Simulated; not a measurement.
# Single-point calculation of Si

Si (2 atoms in the cell), computed with DFT LDA, scalar-relativistic, plane waves, PAW, no spin polarisation.

The structure derives from a Materials Project entry. Figures and captions count atoms from 1; the log counts them from 0 in places.

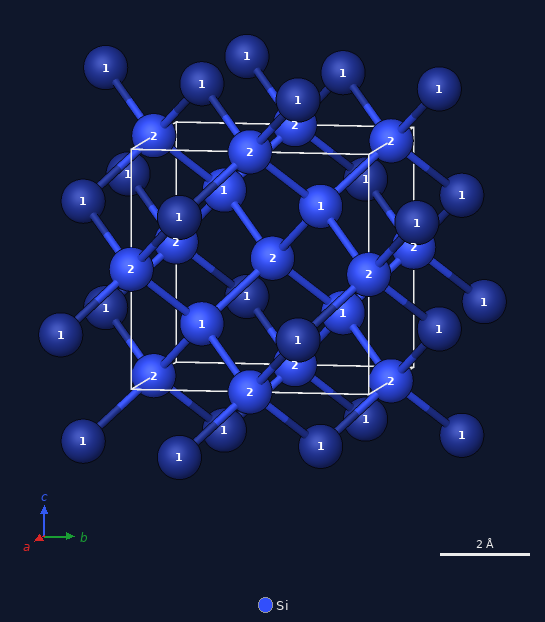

*The structure (ball-and-stick view of the cell 4 times as large as that of the calculation, set on its symmetry axes, seen slightly off an axis; neighbours outside the cell are drawn fainter; atoms are numbered from 1 in the order of the input).*

Near neighbours in the crystal (not all of them lie inside the picture): Si has 4 Si at 2.36 Å.

### The input
```yaml
crystal:
  lattice:
    - [0.0, 2.72185119, 2.72185119]
    - [2.72185119, 0.0, 2.72185119]
    - [2.72185119, 2.72185119, 0.0]
  atoms:
    - { symbol: Si, position: [0.75, 0.75, 0.75] }
    - { symbol: Si, position: [0.5, 0.5, 0.5] }
basis:
  ecutwfc: 420
kpoints:
  mp_grid: { grid: [6, 6, 6] }
hamiltonian:
  xc: lda
scf:
  occupations: { method: gaussian, width: 0.1 }
output:
  forces: true
  stress: true
  eigenvalues: true
```

Hardware: 4 threads of Arm Neoverse V1, 24 GiB of memory available, shared host.

Command:
```bash
dft run input.yaml --threads 4 --pin off --max-ram 10240MiB --backend cpu --events-out ev --progress --plain --runs-dir out
```

### Output
```
Engine: dft, aarch64-unknown-linux-gnu
Pseudopotentials: kind: paw
Pseudopotential: Si, paw, valence charge 4, recommended cutoff 420 eV (normal), Si.paw
Functional definition: SPW92
  exchange = slater_x
  correlation = pw_c
Crystal: 2 atoms, lattice volume = 40.330 Å³
Basis set: ecut = 420 eV, 749 PW (Γ)
Bands: 8, of which v1, the nominal top of the filled ones, is band 4 counted from 1 (3 counted from 0)
Symmetry: 48 space group operations
Space group: Fd-3m (ITA 227), of the structure as read, at distance tolerance 3.4e-5 Å
k-points: 16 of 216
Non-local potential: Si, projectors of the file, l = 0: 2, l = 1: 2, l = 2: 2
PAW form: soft (Blöchl's): semilocal exchange-correlation on the pseudo side does not see the compensation charge
PAW frozen core: Si, regenerated for the run's functional, and the local potential with it (the file was generated under x = pbe(κ = 0.804, μ = 0.2195149727645171), c = pbe(β = 0.06672455060314922))
PAW one-centre angular grid: Si, 110 points (default); XC on 64 Gauss nodes
Initial density: superposition of atomic densities (neutral atoms: chi_scale 0, normalization atom), corrected by the library's trained network
Initial wavefunctions: pseudopotential atomic-orbital guess
Functional: x = slater, c = lda
SCF iter   1: F=—  HF=-1217.265494 eV  |F-HF|=—  |Δ(HF+E_count)|=         —  Δρ=4.05e-3  dr2=3.97e-3  ethr=1.77e-3  ⟨swp⟩=5.6  Hψ=1092  notcnv=0
preconditioner: auto → none  [insulator: Δε(μ)=0.624 eV  Ē_g=9.373 eV  σ=0.100 eV  W_gap=1.00  n_scr=8 (ndim 8)  ℏωp=16.5 eV  f_vac=0.000  D(μ)=0.00/eV (n_scr^D=0)  ε∞_Penn≈4.1]
SCF iter   2: F=—  HF=-1217.264819 eV  |F-HF|=—  |Δ(HF+E_count)|=   6.75e-4  Δρ=1.87e-3  dr2=8.27e-4  ethr=4.96e-5  ⟨swp⟩=1.4  Hψ=277  notcnv=0
SCF iter   3: F=—  HF=-1217.264650 eV  |F-HF|=—  |Δ(HF+E_count)|=   1.69e-4  Δρ=8.26e-5  dr2=2.29e-6  ethr=1.03e-5  ⟨swp⟩=1.4  Hψ=153  notcnv=0
SCF iter   4: F=—  HF=-1217.264650 eV  |F-HF|=—  |Δ(HF+E_count)|=   2.66e-7  Δρ=1.87e-5  dr2=1.45e-7  ethr=2.86e-8  ⟨swp⟩=2.1  Hψ=192  notcnv=0
iter 5 did not close the SCF: its close was put off for the readings that it lacked (scf_convergence_deferred on its scf_iter line)
SCF iter   5: F=-1217.264650 eV  HF=-1217.264650 eV  |F-HF|=3.98e-9  |Δ(HF+E_count)|=   4.89e-8  Δρ=6.09e-6  dr2=1.03e-8  ethr=1.81e-9  ⟨swp⟩=2.0  Hψ=192  notcnv=0
SCF iter   6: F=-1217.264650 eV  HF=-1217.264650 eV  |F-HF|=6.82e-13  |Δ(HF+E_count)|=   2.73e-9  Δρ=1.64e-7  dr2=5.60e-12  ethr=1.28e-10  ⟨swp⟩=2.0  Hψ=419  notcnv=0
SCF 1 converged in 6 iterations: F = -1217.264650 eV  dr2 = 5.60e-12
  greatest PAW one-centre occupation: 0.638 electrons in one spin orbital (limit 2), on the Si atom at site 1 (counted from 0), in its partial waves of l = 0
```

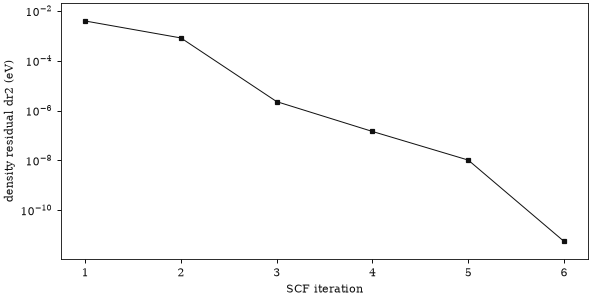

*Convergence of the self-consistent field: density residual dr2 against the SCF iteration.*

The residual falls at every step.

```
SCF converged after 6 iterations
Free energy (F): -1217.264650 eV
Harris-Foulkes:  -1217.264650 eV  (|F-HF|=6.82e-13)
Internal energy: -1217.264650 eV  (E = F + TS)
E sigma→0 (E₀):  -1217.264650 eV
Entropy (-TS):   -0.000000 eV (-0.000 meV/atom)
Fermi energy:    6.284612 eV
--- Per-component energies (eV) ---
  E_band       = 7.465347
  E_kinetic    = 80.806237
  E_local      = -57.396308  (includes V_loc(G=0)·N_el)
  E_nonlocal   = 53.924404
  E_hartree    = 15.019231
  E_xc         = -109.506590
  E_vxc        = -94.135773  (∫ρ·V_xc dr)
  E_paw        = -972.294336  (= ΣΔE_a)
  E_vpaw       = -5.771698  (= ΣTr[D̂ρ^β])
  E_aug_tail   = 0.000012  (compensation charges beyond the density's cutoff)
  E_ewald      = -227.985960
  E_core_change = 0.168661  (= ΣΔE_core)
  E_smearing   = -0.000000  (= −TS)
  E_closure    = 0.000000  (closes the sum)
  Σ components = -1217.264650   (vs F -1217.264650, Δ=0.00e0)
--- Forces (eV/Å), atoms counted from 1 ---
  atom   1  Si    -0.00000000    -0.00000000    -0.00000000
  atom   2  Si    -0.00000000    -0.00000000     0.00000000
  max |Σ_I F_I| component: 3.52e-16 eV/Å
--- Stress (GPa, compression-positive) ---
       -2.059014      -0.000000       0.000000
        0.000000      -2.059014       0.000000
        0.000000      -0.000000      -2.059014
  P = ⅓ Tr σ = -2.0590 GPa (-20.590 kbar)
--- Band table (eV; the first three rows and the last of 16) ---
  k-point 0: bands = ["-5.9335", "5.9849", "5.9849", "5.9849", "8.5038", "8.5038", "8.5038", "9.0834"]
  k-point 1: bands = ["-5.5744", "3.5892", "5.5366", "5.5366", "8.2116", "9.1461", "9.1461", "11.2254"]
  k-point 2: bands = ["-4.5645", "0.6494", "4.9911", "4.9911", "7.6037", "9.4433", "9.4433", "13.6263"]
  k-point 15: bands = ["-1.6963", "-1.6963", "2.3440", "2.3440", "8.6430", "8.6430", "12.6312", "12.6312"]
```

### Results in brief

```tsv
quantity	value
outcome	converged
space group (tolerance 0.01 Å)	Fd-3m (227)
electrons treated	8
free energy	−1217.2646 eV
Fermi energy	6.285 eV
gap on the k-point mesh	0.61 eV
pressure	−2.06 GPa
largest force (length of the vector)	under 0.001 eV/Å
peak memory	0.25 GiB
```

The LDA single point behind this (2 atoms in its input) needed 0.27 s of wall time on 4 threads of Arm Neoverse V1. The machine was shared, so the time is rough. The program was a development build.
